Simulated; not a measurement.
**The substitutional impurity Sb_C in SiC (P6_3mc) at charge −1**

Wanted: the geometry of Sb_C at charge −1 in SiC (P6_3mc), and the states that it brings. We take a cell of 108 host atoms with 1 C taken out and 1 Sb put in.

Method: plane-wave PAW DFT, r2SCAN; relaxation and single points of a defect supercell at fixed charge in a uniform background.

## 1. Starting point

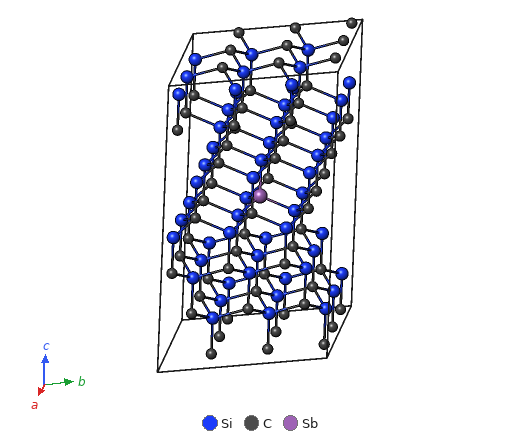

Start, viewed slightly off an axis; silicon blue, carbon dark grey, antimony purple. Bonds to atoms that aren't drawn are left out. Some periodic images of atoms are drawn too.

The cell holds 108 atoms: 54 Si, 53 C and 1 Sb. Its edges and angles: a = 9.236 Å, b = 9.236 Å, c = 15.108 Å, α = 90.0°, β = 90.0°, γ = 120.0°. It derives from SiC (space group P6_3mc). Nearest the centre at fractional (0.556, 0.444, 0.542): Sb59 at 0.00 Å, Si89 at 1.89 Å, Si53 at 1.89 Å, Si101 at 1.89 Å, Si51 at 1.89 Å, C23 at 3.08 Å, C47 at 3.08 Å, C11 at 3.08 Å. The cell carries charge −1.

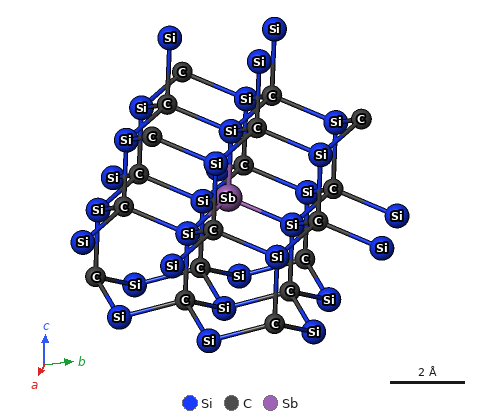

The atoms within 5 Å of the centre.

Known beforehand: the electronic dielectric constant, (7.09, 7.09, 7.35), and the static one, (10.43, 10.43, 10.95), computed on the host (DFPT, PBEsol, on the r2SCAN cell), and a cell off the functional's own equilibrium shifts the ionic part.

The cell's shortest repeat is 9.2 Å.

## 2. Relaxing the atoms, r2SCAN

Random displacements of about 0.05 Å break the site symmetry at the start, so that the relaxation can reach a distorted minimum if there is one. Forces are taken at one point at (¼, ¼, ¼). The cell holds 1 electron more than the neutral one, with a uniform background that keeps it neutral on the whole.

qm1.relax/input.yaml reads:

```yaml
crystal:
  lattice:
    - [9.23599493, 0.0, 0.0]
    - [-4.61799746, 7.99860624, 0.0]
    - [0.0, 0.0, 15.1078644]
  atoms:
    - { symbol: Si, position: [0.11111111, 0.22222222, 0.8329854] }
    - { symbol: Si, position: [0.22222222, 0.11111111, 0.3329854] }
    - { symbol: Si, position: [0.22222222, 0.11111111, 0.66650102] }
[... 1 atom line left out ...]
    - { symbol: Si, position: [0.0, 0.0, 0.49972248] }
[... 3 atom lines left out ...]
    - { symbol: C, position: [0.11111111, 0.22222222, 0.70799668] }
[... 1 atom line left out ...]
    - { symbol: C, position: [0.22222222, 0.11111111, 0.54152848] }
[... 2 atom lines left out ...]
    - { symbol: Si, position: [0.22222222, 0.44444444, 0.3329854] }
    - { symbol: Si, position: [0.22222222, 0.44444444, 0.66650102] }
[... 1 atom line left out ...]
    - { symbol: Si, position: [0.0, 0.33333333, 0.49972248] }
[... 5 atom lines left out ...]
    - { symbol: C, position: [0.22222222, 0.44444444, 0.54152848] }
[... 5 atom lines left out ...]
    - { symbol: Si, position: [0.0, 0.66666667, 0.49972248] }
[... 2 atom lines left out ...]
    - { symbol: C, position: [0.0, 0.66666667, 0.37436694] }
[... 4 atom lines left out ...]
    - { symbol: Si, position: [0.44444444, 0.22222222, 0.8329854] }
    - { symbol: Si, position: [0.55555556, 0.11111111, 0.3329854] }
    - { symbol: Si, position: [0.55555556, 0.11111111, 0.66650102] }
[... 1 atom line left out ...]
    - { symbol: Si, position: [0.33333333, 0.0, 0.49972248] }
[... 2 atom lines left out ...]
    - { symbol: C, position: [0.33333333, 0.0, 0.37436694] }
    - { symbol: C, position: [0.44444444, 0.22222222, 0.70799668] }
[... 1 atom line left out ...]
    - { symbol: C, position: [0.55555556, 0.11111111, 0.54152848] }
[... 1 atom line left out ...]
    - { symbol: Si, position: [0.44444444, 0.55555556, 0.8329854] }
    - { symbol: Si, position: [0.55555556, 0.44444444, 0.3329854] }
    - { symbol: Si, position: [0.55555556, 0.44444444, 0.66650102] }
[... 1 atom line left out ...]
    - { symbol: Si, position: [0.33333333, 0.33333333, 0.49972248] }
[... 2 atom lines left out ...]
    - { symbol: C, position: [0.33333333, 0.33333333, 0.37436694] }
    - { symbol: C, position: [0.44444444, 0.55555556, 0.70799668] }
[... 1 atom line left out ...]
    - { symbol: Sb, position: [0.55555556, 0.44444444, 0.54152848] }
[... 2 atom lines left out ...]
    - { symbol: Si, position: [0.55555556, 0.77777778, 0.3329854] }
    - { symbol: Si, position: [0.55555556, 0.77777778, 0.66650102] }
[... 1 atom line left out ...]
    - { symbol: Si, position: [0.33333333, 0.66666667, 0.49972248] }
[... 2 atom lines left out ...]
    - { symbol: C, position: [0.33333333, 0.66666667, 0.37436694] }
[... 2 atom lines left out ...]
    - { symbol: C, position: [0.55555556, 0.77777778, 0.54152848] }
[... 5 atom lines left out ...]
    - { symbol: Si, position: [0.66666667, 0.0, 0.49972248] }
[... 3 atom lines left out ...]
    - { symbol: C, position: [0.77777778, 0.22222222, 0.70799668] }
[... 3 atom lines left out ...]
    - { symbol: Si, position: [0.77777778, 0.55555556, 0.8329854] }
    - { symbol: Si, position: [0.88888889, 0.44444444, 0.3329854] }
    - { symbol: Si, position: [0.88888889, 0.44444444, 0.66650102] }
[... 1 atom line left out ...]
    - { symbol: Si, position: [0.66666667, 0.33333333, 0.49972248] }
[... 2 atom lines left out ...]
    - { symbol: C, position: [0.66666667, 0.33333333, 0.37436694] }
    - { symbol: C, position: [0.77777778, 0.55555556, 0.70799668] }
[... 1 atom line left out ...]
    - { symbol: C, position: [0.88888889, 0.44444444, 0.54152848] }
[... 2 atom lines left out ...]
    - { symbol: Si, position: [0.88888889, 0.77777778, 0.3329854] }
    - { symbol: Si, position: [0.88888889, 0.77777778, 0.66650102] }
[... 1 atom line left out ...]
    - { symbol: Si, position: [0.66666667, 0.66666667, 0.49972248] }
[... 2 atom lines left out ...]
    - { symbol: C, position: [0.66666667, 0.66666667, 0.37436694] }
    - { symbol: C, position: [0.77777778, 0.88888889, 0.70799668] }
[... 1 atom line left out ...]
    - { symbol: C, position: [0.88888889, 0.77777778, 0.54152848] }
    - { symbol: C, position: [0.77777778, 0.88888889, 0.04152848] }
  host:
    repeats: [3, 3, 1]
    atoms:
      - { symbol: Si, position: [0.33333333, 0.66666667, 0.8329854] }
      - { symbol: Si, position: [0.66666667, 0.33333333, 0.3329854] }
      # ... 10 more atoms of the perfect host
total_charge: -1
basis:
  ecutwfc: 500
  xc_grid: 2
hamiltonian:
  xc: r2scan
  pseudopotentials: { kind: paw, paw: { folder: soft_1 } }
kpoints:
  mp_grid: { grid: [1, 1, 1], shift: [0.25, 0.25, 0.25] }
scf:
  occupations: { method: fixed }
  max_iter: 80
output:
  forces: true
  charged_corrections:
    epsilon: [7.09, 7.09, 7.35]
    static_epsilon: [10.43, 10.43, 10.95]
    defect_position: [0.555556, 0.444444, 0.541528]
relax:
  f_tol: 0.02
  max_steps: 80
  random_displacement: { amplitude: 0.05, seed: 6821 }
checkpoint:
  write: "../qm1.relax.run"
  compress: false
  write_wavefunctions: true
  write_every: 100000
```

Run with:

```
$ dft run input.yaml --threads 4 --pin off --max-ram 15073MiB --backend cpu --events-out ev --progress --plain --runs-dir out
```

Numbers of over 12 decimals in the logs are rounded to 6 here.

The log of the run:

```text
[... repeated set-up lines and file paths are left out, and long positions are rounded to six places ...]
Engine: dft, aarch64-unknown-linux-gnu
Pseudopotentials: kind: paw
Pseudopotential: Si, paw, valence charge 4, recommended cutoff 500 eV (meta_gga), soft_1/Si.paw
Pseudopotential: C, paw, valence charge 4, recommended cutoff 500 eV (meta_gga), soft_1/C.paw
Pseudopotential: Sb, paw, valence charge 15, recommended cutoff 500 eV (meta_gga), soft_1/Sb.paw
Functional definition: r2SCAN
  parameter k0 = 0.174
  parameter k1 = 0.065
  parameter a1 = 4.9479
  exchange = r2scan_x(k0 = k0, k1 = k1, a1 = a1)
  correlation = r2scan_c
Crystal: 108 atoms, lattice volume = 1116.095 Å³
Basis set: ecut = 500 eV, 28399 PW (Γ), exchange–correlation on 144×144×240 points (8 copies of the dense FFT grid, shifted against one another)
Bands: 330, of which v1, the nominal top of the filled ones, is band 222 counted from 1 (221 counted from 0)
Symmetry: 1 space group operations
k-points: 1
Non-local potential: Si, projectors of the file, l = 0: 2, l = 1: 2, l = 2: 1
Non-local potential: C, projectors of the file, l = 0: 2, l = 1: 2, l = 2: 1
Non-local potential: Sb, projectors of the file, l = 0: 2, l = 1: 2, l = 2: 2, l = 3: 1
PAW form: soft (Blöchl's): semilocal exchange-correlation on the pseudo side does not see the compensation charge
PAW frozen core: Si, regenerated for the run's functional (the file was generated under x = pbe(κ = 0.804, μ = 0.219515), c = pbe(β = 0.066725))
PAW frozen core: C, regenerated for the run's functional (the file was generated under x = pbe(κ = 0.804, μ = 0.219515), c = pbe(β = 0.066725))
PAW frozen core: Sb, regenerated for the run's functional (the file was generated under x = pbe(κ = 0.804, μ = 0.219515), c = pbe(β = 0.066725))
PAW one-centre angular grid: Si, 302 points (default); XC on 160 Gauss nodes
PAW one-centre angular grid: C, 302 points (default); XC on 219 of its mesh's 2255 points in the sphere
PAW one-centre angular grid: Sb, 590 points (default); XC on 160 Gauss nodes
Initial density: superposition of atomic densities (chi_scale 0.1, normalization cell, long waves kept (reshape's long-wave potential 0.28 eV rms))
Initial wavefunctions: pseudopotential atomic-orbital guess
Functional: x = r2scan, c = r2scan; τ floored in thin density (d = 2e-4 eV/Å³)
SCF iter   1: F=—  HF=-54398.307297 eV  |F-HF|=—  |Δ(HF+E_count)|=         —  Δρ=1.30e-1  dr2=2.31e2  dr2_τ=2.69e1  ethr=3.10e-3  ⟨swp⟩=5.0  Hψ=1127  notcnv=0  defer=104
preconditioner: auto → Resta (q_TF=auto, 2.340 Å⁻¹)  ε∞=3.9  [insulator: Δε(μ)=0.273 eV  Ē_g=13.639 eV  n_scr=244 (ndim 8)  ℏωp=23.2 eV  f_vac=0.000  ε∞_Penn≈3.9]
SCF iter   2: F=—  HF=-54342.067413 eV  |F-HF|=—  |Δ(HF+E_count)|=    5.62e1  Δρ=4.86e-2  dr2=2.45e1  dr2_τ=2.60e0  ethr=3.10e-3  ⟨swp⟩=3.0  Hψ=680  notcnv=0  defer=104
SCF iter   3: F=—  HF=-54343.465238 eV  |F-HF|=—  |Δ(HF+E_count)|=    1.40e0  Δρ=1.84e-2  dr2=2.50e0  dr2_τ=8.49e-2  ethr=3.10e-3  ⟨swp⟩=2.0  Hψ=431  notcnv=0  defer=105
SCF iter   4: F=—  HF=-54343.937294 eV  |F-HF|=—  |Δ(HF+E_count)|=   4.72e-1  Δρ=1.89e-3  dr2=1.24e-1  dr2_τ=3.72e-3  ethr=5.63e-4  ⟨swp⟩=3.0  Hψ=446  notcnv=0  defer=105
SCF iter   5: F=—  HF=-54343.931717 eV  |F-HF|=—  |Δ(HF+E_count)|=   5.58e-3  Δρ=8.15e-4  dr2=3.67e-2  dr2_τ=3.82e-4  ethr=2.79e-5  ⟨swp⟩=4.0  Hψ=350  notcnv=0  defer=106
SCF iter   6: F=—  HF=-54343.930145 eV  |F-HF|=—  |Δ(HF+E_count)|=   1.57e-3  Δρ=3.38e-4  dr2=1.78e-3  dr2_τ=8.84e-5  ethr=8.26e-6  ⟨swp⟩=3.0  Hψ=343  notcnv=0  defer=106
SCF iter   7: F=—  HF=-54343.929756 eV  |F-HF|=—  |Δ(HF+E_count)|=   3.90e-4  Δρ=1.10e-4  dr2=2.08e-4  dr2_τ=8.04e-6  ethr=4.01e-7  ⟨swp⟩=3.0  Hψ=390  notcnv=0  defer=106
SCF iter   8: F=—  HF=-54343.929785 eV  |F-HF|=—  |Δ(HF+E_count)|=   2.96e-5  Δρ=3.94e-5  dr2=2.39e-5  dr2_τ=4.52e-7  ethr=4.69e-8  ⟨swp⟩=3.0  Hψ=329  notcnv=0  defer=106
SCF iter   9: F=-54343.929787 eV  HF=-54343.929788 eV  |F-HF|=1.11e-6  |Δ(HF+E_count)|=   2.73e-6  Δρ=1.24e-5  dr2=2.29e-6  dr2_τ=1.01e-7  ethr=2.25e-9  ⟨swp⟩=5.0  Hψ=996  notcnv=0
SCF 1 converged in 9 iterations: F = -54343.929787 eV  dr2 = 2.29e-6
  greatest PAW one-centre occupation: 0.996 electrons in one spin orbital (limit 2), on the Sb atom at site 58 (counted from 0), in its partial waves of l = 2
relax step   1: F+E_penalty+E_count = -54343.92978696 eV  Δ(F+E_penalty+E_count) = +0.000e0 eV  max|allowed force component| = 2.230e1 eV/Å  Δτ_max = 0.0000 Å  (9 SCF iters, dr2 threshold 1.00e-5 eV, accepted)
[... the SCF cycles and remarks between the steps are left out from here to the last step ...]
relax step   2: F+E_penalty+E_count = -54356.19830435 eV  Δ(F+E_penalty+E_count) = -1.227e1 eV  max|allowed force component| = 9.118e0 eV/Å  Δτ_max = 0.1949 Å  (6 SCF iters, dr2 threshold 1.00e-4 eV, accepted)
relax step   3: F+E_penalty+E_count = -54362.15602946 eV  Δ(F+E_penalty+E_count) = -5.958e0 eV  max|allowed force component| = 3.018e0 eV/Å  Δτ_max = 0.2000 Å  (6 SCF iters, dr2 threshold 1.00e-4 eV, accepted)
relax step   4: F+E_penalty+E_count = -54362.92251117 eV  Δ(F+E_penalty+E_count) = -7.665e-1 eV  max|allowed force component| = 5.667e-1 eV/Å  Δτ_max = 0.1269 Å  (6 SCF iters, dr2 threshold 1.00e-4 eV, accepted)
relax step   5: F+E_penalty+E_count = -54362.96603423 eV  Δ(F+E_penalty+E_count) = -4.352e-2 eV  max|allowed force component| = 1.129e-1 eV/Å  Δτ_max = 0.0244 Å  (5 SCF iters, dr2 threshold 2.01e-5 eV, accepted)
relax step   6: F+E_penalty+E_count = -54362.97023383 eV  Δ(F+E_penalty+E_count) = -4.200e-3 eV  max|allowed force component| = 8.548e-2 eV/Å  Δτ_max = 0.0103 Å  (5 SCF iters, dr2 threshold 7.97e-7 eV, accepted)
relax step   7: F+E_penalty+E_count = -54362.97078136 eV  Δ(F+E_penalty+E_count) = -5.475e-4 eV  max|allowed force component| = 3.084e-2 eV/Å  Δτ_max = 0.0052 Å  (5 SCF iters, dr2 threshold 4.57e-7 eV, accepted)
SCF iter   1: F=—  HF=-54362.971302 eV  |F-HF|=—  |Δ(HF+E_count)|=         —  Δρ=6.46e-5  dr2=9.72e-5  dr2_τ=3.47e-5  ethr=1.54e-7  ⟨swp⟩=5.0  Hψ=630  notcnv=0  defer=106
SCF iter   2: F=—  HF=-54362.970862 eV  |F-HF|=—  |Δ(HF+E_count)|=   4.40e-4  Δρ=3.27e-5  dr2=1.19e-5  dr2_τ=2.14e-7  ethr=2.19e-8  ⟨swp⟩=2.0  Hψ=502  notcnv=0  defer=104
SCF iter   3: F=—  HF=-54362.970863 eV  |F-HF|=—  |Δ(HF+E_count)|=   7.47e-7  Δρ=1.66e-5  dr2=3.41e-6  dr2_τ=2.85e-8  ethr=2.68e-9  ⟨swp⟩=3.0  Hψ=446  notcnv=0  defer=104
SCF iter   4: F=—  HF=-54362.970864 eV  |F-HF|=—  |Δ(HF+E_count)|=   6.47e-7  Δρ=2.97e-6  dr2=1.08e-7  dr2_τ=3.34e-9  ethr=7.68e-10  ⟨swp⟩=2.0  Hψ=439  notcnv=0  defer=104
SCF iter   5: F=-54362.970864 eV  HF=-54362.970864 eV  |F-HF|=2.58e-9  |Δ(HF+E_count)|=   7.54e-8  Δρ=9.36e-7  dr2=1.74e-8  dr2_τ=7.07e-10  ethr=2.25e-11  ⟨swp⟩=5.0  Hψ=996  notcnv=0
SCF 8 converged in 5 iterations: F = -54362.970864 eV  dr2 = 1.74e-8
relax step   8: F+E_penalty+E_count = -54362.97086365 eV  Δ(F+E_penalty+E_count) = -8.229e-5 eV  max|allowed force component| = 9.393e-3 eV/Å  Δτ_max = 0.0026 Å  (5 SCF iters, accepted)
NSCF: frozen V_eff on 1 k-points
the band table was solved once a step of the walk had ended and its energy, with any forces and stress, was formed, with the checks that follow a solve (1770 applications of the Hamiltonian). They found nothing against the state; [...]
iter 1 solved again at ethr=3.96e-12 eV; its pass at ethr=3.10e-3 eV (dr2=1.76e-8 eV) is discarded
SCF iter   1: F=—  HF=-54362.970864 eV  |F-HF|=—  |Δ(HF+E_count)|=         —  Δρ=9.37e-7  dr2=1.74e-8  dr2_τ=7.08e-10  ethr=3.96e-12  ⟨swp⟩=1.0  Hψ=917  notcnv=0
SCF iter   2: F=-54362.970864 eV  HF=-54362.970864 eV  |F-HF|=3.40e-9  |Δ(HF+E_count)|=   2.85e-9  Δρ=5.33e-7  dr2=2.98e-9  dr2_τ=7.34e-11  ethr=3.92e-12  ⟨swp⟩=3.0  Hψ=720  notcnv=0
SCF 9 converged in 2 iterations: F = -54362.970864 eV  dr2 = 2.98e-9
NSCF: frozen V_eff on 1 k-points
the band table was solved once a step of the walk had ended and its energy, with any forces and stress, was formed, with the checks that follow a solve (1058 applications of the Hamiltonian). They found nothing against the state; [...]
SCF converged after 2 iterations
Free energy (F): -54362.970864 eV
Harris-Foulkes:  -54362.970864 eV  (|F-HF|=3.40e-9)
Internal energy: -54362.970864 eV  (E = F + TS)
E sigma→0 (E₀):  -54362.970864 eV
Fermi energy:    12.143780 eV
--- Per-component energies (eV) ---
  E_band       = 1305.056284
  E_kinetic    = 7345.516377
  E_local      = -6848.619843  (includes V_loc(G=0)·N_el)
  E_nonlocal   = 2762.018428
  E_hartree    = 2525.748112
  E_xc         = -5547.001040
  E_vxc        = -6429.564374  (∫ρ·V_xc dr)
  E_paw        = -37946.583582  (= ΣΔE_a)
  E_vpaw       = -876.242062  (= ΣTr[D̂ρ^β])
  E_aug_tail   = 0.000833  (compensation charges beyond the density's cutoff)
  E_vtau       = 300.450581  (kinetic-family band-sum trace: ∫τ·v_τ [+ j·A + Jᵃ·Aᵃ] dr)
  E_ewald      = -16649.115803
  E_core_change = -4.934346  (= ΣΔE_core)
  E_smearing   = -0.000000  (= −TS)
  E_closure    = -0.000000  (closes the sum)
  E_deformation_potential = -18.377970  (in the stress; not in F)
  Σ components = -54362.970864   (vs F -54362.970864, Δ=0.00e0)
--- Forces (eV/Å), atoms counted from 1 ---
  atom   1  Si     0.00019116     0.00154076    -0.00014257
  atom   2  Si    -0.00122827    -0.00075375    -0.00021081
  [... 8 atoms left out ...]
  atom  11  C     -0.00494393    -0.00145427    -0.00331439
  [... 11 atoms left out ...]
  atom  23  C      0.00021785    -0.00286343    -0.00074209
  [... 23 atoms left out ...]
  atom  47  C     -0.00008454    -0.00263751     0.00159438
  [... 3 atoms left out ...]
  atom  51  Si     0.00021258     0.00018430     0.00814887
  [... 1 atom left out ...]
  atom  53  Si     0.00460706     0.00553799    -0.00054058
  [... 5 atoms left out ...]
  atom  59  Sb    -0.00342560     0.00209649    -0.00410212
  [... 11 atoms left out ...]
  atom  71  C      0.00385877     0.00213010    -0.00265515
  [... 17 atoms left out ...]
  atom  89  Si     0.00308632    -0.00145322    -0.00451099
  [... 11 atoms left out ...]
  atom 101  Si    -0.00213952    -0.00940518     0.00056069
  [... 5 atoms left out ...]
  atom 107  C     -0.00330973     0.00418390    -0.00488997
  [... 1 atom left out ...]
  max |Σ_I F_I| component: 4.16e-2 eV/Å
--- Charged-cell corrections in eV (Makov–Payne, q = -1.000 e, ε = [10.430, 10.430, 10.950]) ---
  F (periodic)     = -54362.970864  (uncorrected; the corrections below are reported, never added to it)
  E_corr1          = +0.166523  (monopole, q²α_M/2ε̄L, of the cell on which ε is isotropic)
  F Makov-Payne    = -54362.804341  (F + E_corr1; no measured alignment; for a localised charge, not one spread in a band: unchecked)
  no potential alignment in this run, which stands beside a crystal: run the host's input off dft write-host-input, and read the two finished runs by dft place-levels (neither reads a slab, a wire or a sheet, whose cell leaves a vacuum)
--- Band table (eV) ---
  k-point 0: bands = ["-18.2467", "-18.2397", "-18.2343", "-18.1625", [... 322 left out ...] "18.3750", "18.4118", "18.4501", "18.4663"]
--- Relaxed structure (8 steps of the walk, 8 accepted, 0 SCFs on fresh bases) ---
  F+E_penalty+E_count = -54362.97086365 eV   max|allowed force component| = 9.393e-3 eV/Å
  atoms:
    - { symbol: Si, position: [0.112527, 0.220157, 0.833208] }
    - { symbol: Si, position: [0.219629, 0.109989, 0.329744] }
    [... 8 atoms left out ...]
    - { symbol: C, position: [0.216126, 0.103131, 0.542860] }
    [... 11 atoms left out ...]
    - { symbol: C, position: [0.216294, 0.445560, 0.542330] }
    [... 23 atoms left out ...]
    - { symbol: C, position: [0.553597, 0.104216, 0.541925] }
    [... 3 atoms left out ...]
    - { symbol: Si, position: [0.556304, 0.443446, 0.700173] }
    [... 1 atom left out ...]
    - { symbol: Si, position: [0.282904, 0.307423, 0.490117] }
    [... 5 atoms left out ...]
    - { symbol: Sb, position: [0.553240, 0.446979, 0.545681] }
    [... 11 atoms left out ...]
    - { symbol: C, position: [0.554189, 0.783483, 0.542311] }
    [... 17 atoms left out ...]
    - { symbol: Si, position: [0.687309, 0.311748, 0.490915] }
    [... 11 atoms left out ...]
    - { symbol: Si, position: [0.692822, 0.717375, 0.490135] }
    [... 5 atoms left out ...]
    - { symbol: C, position: [0.896925, 0.783650, 0.542912] }
    [... 1 atom left out ...]
```

Run time: 4.2 min. Hardware: 4 threads of Arm Neoverse V1, shared host; peak memory 3.1 GiB; 16 min of CPU time.

(Continued in part 2 of 2.)

[Logs are printed without paths, hosts, clocks, repeated set-up lines and the standing remarks that a program may print on its own settings, such as how far it seeks lower states.]

[Hosts, paths, dates, database ids (printed as entryN), source tags and the programs' standing remarks are cut or masked in the printed files.]

[A defect's name tells the site on which it was built; relaxed atoms can leave that site.]

[For some hosts the program warned that the k-mesh of the response run may be too coarse for force constants and the static dielectric constant; such warnings are not shown here.]
